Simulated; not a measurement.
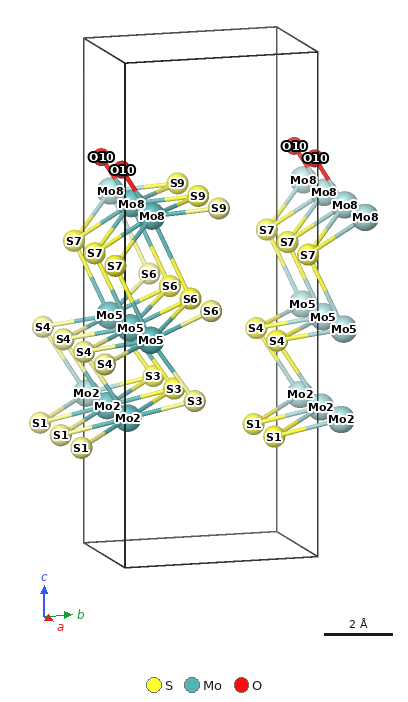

Fig. 1: The structure as given in the input (ball-and-stick view of the 2 × 1 repeat of the cell, with the vacuum cut short, seen slightly off an axis; neighbours outside the cell are drawn fainter; atoms are numbered from 1 in the order of the input). An atom can appear more than once, as a periodic image.

## Run report: Mo$_{3}$S$_{6}$O, single-point calculation

Mo$_{3}$S$_{6}$O (slab, 10 atoms in the cell), computed with DFT, PBEsol, plane waves, PAW, no spin polarisation.

The structure derives from an entry of the Crystallography Open Database. Figures and captions count atoms from 1; the log counts them from 0 in places.

**Output**
```
Engine: dft, x86_64-unknown-linux-gnu
Pseudopotentials: kind: paw
Pseudopotential: S, paw, valence charge 6, recommended cutoff 420 eV (normal), S.paw
Pseudopotential: Mo, paw, valence charge 14, recommended cutoff 420 eV (normal), Mo.paw
Pseudopotential: O, paw, valence charge 6, recommended cutoff 420 eV (normal), O.paw
Functional definition: PBEsol
  exchange = pbesol_x
  correlation = pbesol_c
Crystal: 10 atoms, lattice volume = 492.610 Å³
Basis set: ecut = 420 eV, 9633 PW (Γ), exchange–correlation on 48×90×360 points (8 copies of the dense FFT grid, shifted against one another)
Bands: 52, of which v1, the nominal top of the filled ones, is band 42 counted from 1 (41 counted from 0)
Symmetry: 1 space group operations
Space group: P1 (ITA 1), of the structure as read, at distance tolerance 7.9e-5 Å
k-points: 26 of 50 (time reversal used)
Non-local potential: S, projectors of the file, l = 0: 2, l = 1: 2, l = 2: 2
Non-local potential: Mo, projectors of the file, l = 0: 3, l = 1: 2, l = 2: 2, l = 3: 1
Non-local potential: O, projectors of the file, l = 0: 2, l = 1: 2, l = 2: 1
PAW form: soft (Blöchl's): semilocal exchange-correlation on the pseudo side does not see the compensation charge
PAW frozen core: S, regenerated for the run's functional, and the local potential with it (the file was generated under x = pbe(κ = 0.804, μ = 0.2195149727645171), c = pbe(β = 0.06672455060314922))
PAW frozen core: Mo, regenerated for the run's functional, and the local potential with it (the file was generated under x = pbe(κ = 0.804, μ = 0.2195149727645171), c = pbe(β = 0.06672455060314922))
PAW frozen core: O, regenerated for the run's functional, and the local potential with it (the file was generated under x = pbe(κ = 0.804, μ = 0.2195149727645171), c = pbe(β = 0.06672455060314922))
PAW one-centre angular grid: S, 110 points (default); XC on 64 Gauss nodes
PAW one-centre angular grid: Mo, 590 points (default); XC on 64 Gauss nodes
PAW one-centre angular grid: O, 110 points (default); XC on 64 Gauss nodes
Initial density: superposition of atomic densities (neutral atoms: chi_scale 0, normalization atom), corrected by the library's trained network
Initial wavefunctions: pseudopotential atomic-orbital guess
Functional: x = pbesol(κ = 0.804, μ = 0.12345679012345678), c = pbesol(β = 0.046)
SCF iter   1: F=—  HF=-20566.315913 eV  |F-HF|=—  |Δ(HF+E_count)|=         —  Δρ=6.30e-3  dr2=4.37e-1  ethr=1.77e-3  p=-0.240 e·Å  D=-8.80e-2 V/Å  ΔV_dip=2.26 eV  dr2_dipole=1.50e-1  V_vac-E_F(+/−)=6.96/4.71 eV  ⟨swp⟩=7.5  Hψ=6086  notcnv=0
efield: sawtooth ramp at fractional position 0.9690 (placed from the atoms, in the widest stretch of the axis that holds none; the zero of the levels goes with the place), width 0.0400; the density the first Hamiltonian is built on has a dipole p = -0.240 e·Å; the dipole correction subtracts the counter field D = -8.80e-2 V/Å, which shifts the + side's vacuum level by +2.26 eV against the − side's; the planar-averaged density in the ramp window peaks in size at 1.8e-6 e/Å³
SCF iter   2: F=—  HF=-20566.321440 eV  |F-HF|=—  |Δ(HF+E_count)|=   5.53e-3  Δρ=7.64e-3  dr2=3.75e-1  ethr=5.21e-4  p=-0.153 e·Å  D=-5.62e-2 V/Å  ΔV_dip=1.44 eV  dr2_dipole=2.25e-2  V_vac-E_F(+/−)=6.68/5.24 eV  ⟨swp⟩=2.0  Hψ=2548  notcnv=0  defer=53
SCF iter   3: F=—  HF=-20566.280757 eV  |F-HF|=—  |Δ(HF+E_count)|=   4.07e-2  Δρ=4.04e-3  dr2=1.26e-1  ethr=4.46e-4  p=-0.190 e·Å  D=-6.99e-2 V/Å  ΔV_dip=1.79 eV  dr2_dipole=6.75e-3  V_vac-E_F(+/−)=6.89/5.10 eV  ⟨swp⟩=2.0  Hψ=2283  notcnv=0  defer=53
SCF iter   4: F=—  HF=-20566.266780 eV  |F-HF|=—  |Δ(HF+E_count)|=   1.40e-2  Δρ=7.69e-4  dr2=3.85e-3  ethr=1.50e-4  p=-0.177 e·Å  D=-6.48e-2 V/Å  ΔV_dip=1.66 eV  dr2_dipole=2.03e-4  V_vac-E_F(+/−)=6.78/5.12 eV  ⟨swp⟩=1.6  Hψ=1600  notcnv=0  defer=35
SCF iter   5: F=—  HF=-20566.266190 eV  |F-HF|=—  |Δ(HF+E_count)|=   5.90e-4  Δρ=1.81e-4  dr2=1.98e-4  ethr=4.59e-6  p=-0.174 e·Å  D=-6.40e-2 V/Å  ΔV_dip=1.64 eV  dr2_dipole=2.23e-5  V_vac-E_F(+/−)=6.78/5.13 eV  ⟨swp⟩=2.0  Hψ=2097  notcnv=0  defer=35
SCF iter   6: F=—  HF=-20566.266235 eV  |F-HF|=—  |Δ(HF+E_count)|=   4.53e-5  Δρ=4.36e-5  dr2=1.29e-5  ethr=2.36e-7  p=-0.173 e·Å  D=-6.34e-2 V/Å  ΔV_dip=1.63 eV  dr2_dipole=3.63e-7  V_vac-E_F(+/−)=6.77/5.14 eV  ⟨swp⟩=2.0  Hψ=2316  notcnv=0  defer=35
SCF iter   7: F=—  HF=-20566.266230 eV  |F-HF|=—  |Δ(HF+E_count)|=   5.42e-6  Δρ=1.67e-5  dr2=2.24e-6  ethr=1.53e-8  p=-0.173 e·Å  D=-6.34e-2 V/Å  ΔV_dip=1.63 eV  dr2_dipole=3.80e-8  V_vac-E_F(+/−)=6.77/5.14 eV  ⟨swp⟩=2.8  Hψ=2806  notcnv=0  defer=35
SCF iter   8: F=—  HF=-20566.266231 eV  |F-HF|=—  |Δ(HF+E_count)|=   1.38e-6  Δρ=5.95e-6  dr2=2.76e-7  ethr=2.67e-9  p=-0.173 e·Å  D=-6.34e-2 V/Å  ΔV_dip=1.63 eV  dr2_dipole=3.55e-9  V_vac-E_F(+/−)=6.77/5.14 eV  ⟨swp⟩=2.0  Hψ=1765  notcnv=0  defer=35
SCF iter   9: F=-20566.266232 eV  HF=-20566.266232 eV  |F-HF|=6.88e-8  |Δ(HF+E_count)|=   2.68e-7  Δρ=2.32e-6  dr2=3.11e-8  ethr=1.19e-10  p=-0.172 e·Å  D=-6.33e-2 V/Å  ΔV_dip=1.63 eV  dr2_dipole=4.83e-11  V_vac-E_F(+/−)=6.77/5.14 eV  ⟨swp⟩=12.8  Hψ=6329  notcnv=0
SCF 1 converged in 9 iterations: F = -20566.266232 eV  dr2 = 3.11e-8
  greatest PAW one-centre occupation: 0.999 electrons in one spin orbital (limit 2), on the Mo atom at site 7 (counted from 0), in its partial waves of l = 0
```

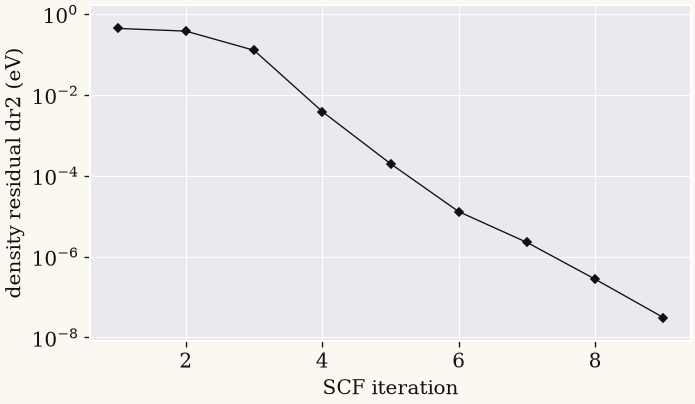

Fig. 2: Convergence of the self-consistent field: density residual dr2 against the SCF iteration. The residual falls at every step.

```
SCF converged after 9 iterations
Free energy (F): -20566.266232 eV
Harris-Foulkes:  -20566.266232 eV  (|F-HF|=6.88e-8)
Internal energy: -20566.248899 eV  (E = F + TS)
E sigma→0 (E₀):  -20566.257566 eV
Entropy (-TS):   -0.017332 eV (-1.733 meV/atom)
Fermi energy:    -0.432031 eV
Dipole field:    D = -0.063344 V/Å  (p = -0.172443 e·Å, saw-weighted, corrected)
Work function:   Φ+ = 6.7705 eV   Φ− = 5.1451 eV
Levels:          The Fermi level and band energies are counted from a zero that moves with the ramp; work functions are not
--- Per-component energies (eV) ---
  E_band       = -1374.550850
  E_kinetic    = 2129.556853
  E_local      = -64787.684890  (includes V_loc(G=0)·N_el)
  E_nonlocal   = 653.794709
  E_hartree    = 31213.129479
  E_xc         = -1191.659379
  E_vxc        = -1296.087446  (∫ρ·V_xc dr)
  E_paw        = -13087.251012  (= ΣΔE_a)
  E_vpaw       = -499.121317  (= ΣTr[D̂ρ^β])
  E_aug_tail   = 0.002430  (compensation charges beyond the density's cutoff)
  E_efield     = 0.005462  (sawtooth field / dipole correction)
  E_vefield    = -1.286001  (∫n·V_field dr)
  E_ewald      = 24502.822568
  E_core_change = 1.034882  (= ΣΔE_core)
  E_smearing   = -0.017332  (= −TS)
  E_closure    = -0.000000  (closes the sum)
  Σ components = -20566.266232   (vs F -20566.266232, Δ=0.00e0)
--- Forces (eV/Å), atoms counted from 1 ---
  atom   1  S      0.00097630     1.23235568    -0.43065561
  atom   2  Mo    -0.00054947    -1.94086824     2.72142697
  atom   3  S      0.00165122     0.81864172    -1.53866612
  atom   4  S     -0.00185696    -0.08773860    -0.75240821
  atom   5  Mo    -0.00122480    -0.00660351     0.01046177
  atom   6  S     -0.00100541    -0.00005786    -0.00315240
  atom   7  S      0.00087021    -0.01670588    -0.00056969
  atom   8  Mo     0.00110102     0.01114483    -0.01958960
  atom   9  S     -0.00032822    -0.00014264     0.00596962
  atom  10  O      0.00036519    -0.01001974     0.00709816
  max |Σ_I F_I| component: 8.51e-5 eV/Å
--- Band table (eV; the first three rows and the last of 26) ---
  k-point 0: bands = ["-62.1652", "-61.7104", "-61.5141", "-36.8826", "-36.1360", "-36.0593", "-35.9936", "-35.7730", "-35.7546", "-35.6547", "-35.6131", "-35.5508", "-18.0705", "-14.6816", "-13.8235", "-13.5416", "-12.8164", "-12.5924", "-12.3556", "-6.4678", "-6.1078", "-5.9127", "-5.4676", "-5.3097", "-4.7968", "-4.5214", "-4.0966", "-3.8325", "-3.7901", "-3.6133", "-3.3842", "-3.2284", "-2.8140", "-2.3312", "-2.0583", "-1.6770", "-1.4288", "-1.3525", "-1.3216", "-1.1282", "-1.1230", "-0.8401", "-0.2073", "-0.1676", "0.1457", "1.1359", "1.4592", "1.6050", "1.9122", "2.0539", "3.2271", "3.2979"]
  k-point 1: bands = ["-62.1652", "-61.7104", "-61.5141", "-36.8826", "-36.1360", "-36.0593", "-35.9936", "-35.7730", "-35.7546", "-35.6548", "-35.6131", "-35.5508", "-18.0701", "-14.6111", "-13.8067", "-13.5577", "-12.8587", "-12.6552", "-12.3952", "-6.2874", "-6.1566", "-5.8964", "-5.4114", "-5.2058", "-4.8005", "-4.5050", "-4.0945", "-3.8553", "-3.7702", "-3.6029", "-3.3356", "-3.2205", "-2.8068", "-2.5817", "-2.2723", "-1.6936", "-1.5843", "-1.3931", "-1.3386", "-1.1733", "-0.9576", "-0.7380", "-0.2064", "-0.0887", "0.1036", "1.0688", "1.4404", "1.5554", "2.0308", "2.0414", "3.3189", "3.3347"]
  k-point 2: bands = ["-62.1652", "-61.7104", "-61.5141", "-36.8826", "-36.1360", "-36.0593", "-35.9936", "-35.7731", "-35.7546", "-35.6548", "-35.6131", "-35.5508", "-18.0693", "-14.4605", "-13.8518", "-13.5488", "-12.9125", "-12.7613", "-12.4647", "-6.3098", "-6.0518", "-5.6357", "-5.2023", "-5.0279", "-4.8351", "-4.6529", "-4.0911", "-3.8255", "-3.7373", "-3.5847", "-3.5302", "-3.2074", "-2.9888", "-2.6814", "-2.2925", "-1.9533", "-1.6450", "-1.4857", "-1.3661", "-1.2507", "-0.8424", "-0.6030", "-0.2663", "0.0436", "0.1567", "0.9246", "1.4123", "1.4689", "2.0249", "2.1540", "3.4443", "3.5442"]
  k-point 25: bands = ["-62.1418", "-61.6837", "-61.4917", "-36.8536", "-36.3584", "-36.0896", "-36.0876", "-35.9890", "-35.7498", "-35.7137", "-35.6458", "-35.6192", "-17.9103", "-13.2821", "-13.1331", "-12.5764", "-12.1746", "-12.0265", "-11.8648", "-6.6659", "-6.4235", "-5.8312", "-5.8026", "-5.2966", "-5.1280", "-4.9264", "-4.8755", "-4.5204", "-4.3799", "-4.2893", "-3.9548", "-3.8954", "-3.6839", "-3.1915", "-2.8312", "-2.6109", "-2.3833", "-2.3077", "-2.0348", "-1.3352", "-1.2603", "-0.6460", "0.7788", "1.1884", "1.2547", "1.6187", "1.6994", "1.8165", "1.9007", "1.9951", "2.8725", "3.6877"]
```

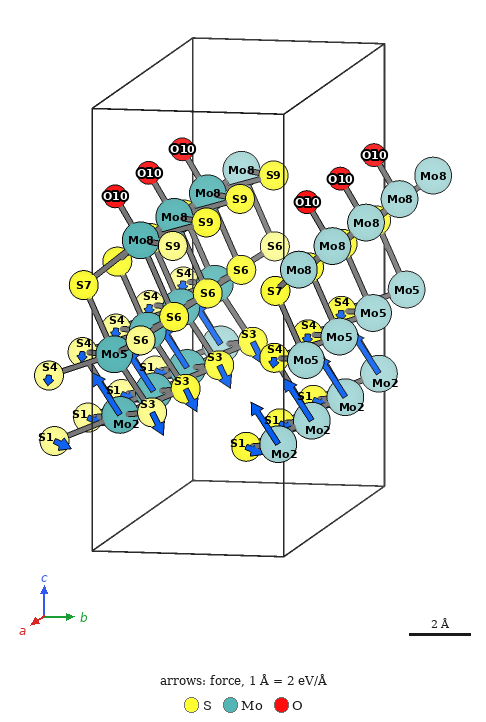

Fig. 3: Forces on the atoms as blue arrows (ball-and-stick view of the 3 × 1 repeat of the cell, with the vacuum cut short, seen slightly off an axis; neighbours outside the cell are drawn fainter; atoms are numbered from 1 in the order of the input); the smallest are left out. The largest act on Mo2 (3.34 eV/Å); S3 (1.74 eV/Å); S1 (1.31 eV/Å). The geometry is not a stationary point of this energy.

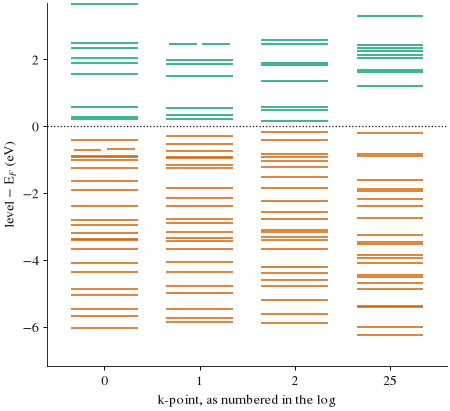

Fig. 4: Kohn–Sham levels near the Fermi level (dotted) at the few k-points that the log prints; levels within 0.02 eV of each other stand side by side. The system is metallic on the full mesh.

The run was set up as follows.

**Input**
```yaml
crystal:
  lattice:
    - [3.1204068994, 0.0, 0.0]
    - [-1.5602034497, 6.1523257948, 0.0]
    - [0.0, 0.0, 25.6597815162]
  atoms:
    - { symbol: S, position: [0.8927222986, 0.7854433176, 0.3312576919] }
    - { symbol: Mo, position: [0.5321560328, 0.0643107859, 0.3568487551] }
    - { symbol: S, position: [0.171589767, 0.3431782543, 0.3824398182] }
    - { symbol: S, position: [0.4248776916, 0.8497541035, 0.4354374436] }
    - { symbol: Mo, position: [0.063196138, 0.1264691747, 0.4545439984] }
    - { symbol: S, position: [0.6866359696, 0.3733060353, 0.4943954269] }
    - { symbol: S, position: [0.9760028823, 0.9523170553, 0.5424145479] }
    - { symbol: Mo, position: [0.5910913336, 0.1822032858, 0.5917060786] }
    - { symbol: S, position: [0.2307748938, 0.461781119, 0.606369348] }
    - { symbol: O, position: [0.5176607068, 0.0357480366, 0.6467323467] }
basis:
  ecutwfc: 420
kpoints:
  mp_grid: { grid: [10, 5, 1] }
hamiltonian:
  xc: pbesol
scf:
  occupations: { method: gaussian, width: 0.1 }
  algorithm: density_mixing
  mixing: { preconditioner: ldos }
output:
  forces: true
  eigenvalues: true
efield:
  axis: 3
  dipole_correction: true
  ramp_width: 0.04
```

Launched with:
```bash
dft run input.yaml --threads 2 --pin off --max-ram 5120MiB --backend cpu --events-out ev --progress --plain --runs-dir out
```

**Key numbers**

| quantity | value |
| --- | --- |
| outcome | converged |
| electrons treated | 84 |
| free energy | −20566.2662 eV |
| Fermi energy | −0.432 eV |
| gap on the k-point mesh | none (metallic) |
| largest force (length of the vector) | 3.343 eV/Å |
| hardware | 2 threads of AMD EPYC (Zen 5), 32 GiB of memory available, shared host |
| wall time | 11 s (CPU time 21 s) |
| peak memory | 0.96 GiB |

Settings chosen away from the usual ones: scf.algorithm set to density_mixing; scf.mixing.preconditioner set to ldos.
